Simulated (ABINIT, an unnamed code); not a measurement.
Two runs on TePb (Fm-3m).

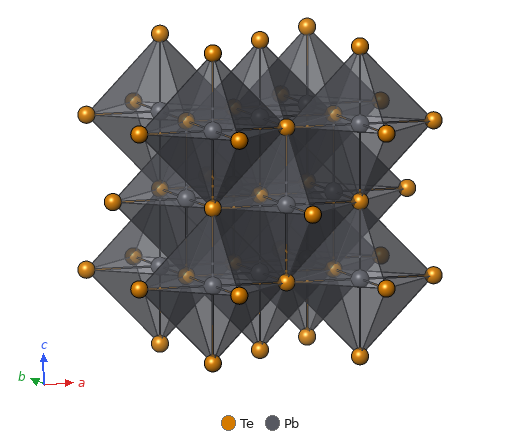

The structure (tellurium orange, lead dark grey). Some periodic images of atoms are drawn too.

```xyz
2
Lattice="0.0000 3.2310 3.2310 3.2310 0.0000 3.2310 3.2310 3.2310 0.0000" Properties=species:S:1:pos:R:3 pbc="T T T"
Te    3.2310    3.2310    3.2310
Pb    0.0000    0.0000    0.0000
```

The cell and positions come from the Crystallography Open Database and are kept as given unless a step says otherwise. Spin-orbit coupling is left out unless a run names it.

The first (ABINIT, G0W0 on LDA, norm-conserving files, 4×4×4 mesh, 59 bands, screening to 114.3 eV, Godby-Needs plasmon pole) moved the gap on the mesh from 0.66 eV to 1.00 eV.

Q: What gap does the second give (ABINIT, G0W0 on LDA, norm-conserving files, 4×4×4 mesh, 124 bands, screening to 176.9 eV, Godby-Needs plasmon pole)?

1.08 eV, that is +0.08 eV from the first. More bands and a higher cutoff deepen the correlation part, unequally for the two edges.

In the G0W0 run levels were corrected at 2 k points alone, so a gap called «on the mesh» is the least over those, and an edge elsewhere would be missed.

The 4×4×4 mesh is coarse for this cell, which bears on the long-range parts of exchange and screening.

Measured cost of this study's runs, whether or not they are used above (ABINIT, LDA, TePb, 2 atoms, cutoff 34 Ha), all on 4 MPI ranks of Arm Neoverse V1, shared host:

| run | k-mesh | bands | screening cutoff | frequencies | wall time |
| --- | --- | --- | --- | --- | --- |
| SCF | 6×6×6 | – | – | – | 15 s |
| states at fixed density | 4×4×4 | 132 | – | – | 1.9 min |
| screening | 4×4×4 | 59 | 4.2 Ha | plasmon pole | 18 s |
| G0W0 self-energy | 4×4×4 | 59 | 4.2 Ha | plasmon pole | 6.9 s |
| screening | 4×4×4 | 124 | 6.5 Ha | plasmon pole | 86 s |
| G0W0 self-energy | 4×4×4 | 124 | 6.5 Ha | plasmon pole | 26 s |

Each time is that of one step. Some steps read the files of earlier runs, which need not all be listed here.

[Paths, hosts, dates, memory and timing lines, banners, echoed tables and standing remarks are left out of the program output.]

[Logs are printed without paths, hosts, clocks, repeated set-up lines and the standing remarks that a program may print on its own settings, such as how far it seeks lower states.]

[Runs of the session that timed out or met a known fault of the program may be left out.]

[Hosts, paths, dates, database ids (printed as entryN), source tags and the programs' standing remarks are cut or masked in the printed files.]

[G0W0 gaps are taken among the corrected bands and points alone; a level outside them can change the order at an edge.]

[Where the unnamed code stands beside ABINIT at settings called matched, ABINIT's density can come from a denser mesh and the files from another edition; pairs whose starting gaps differed by over 0.03 eV were left out, so agreement reads better than it is.]
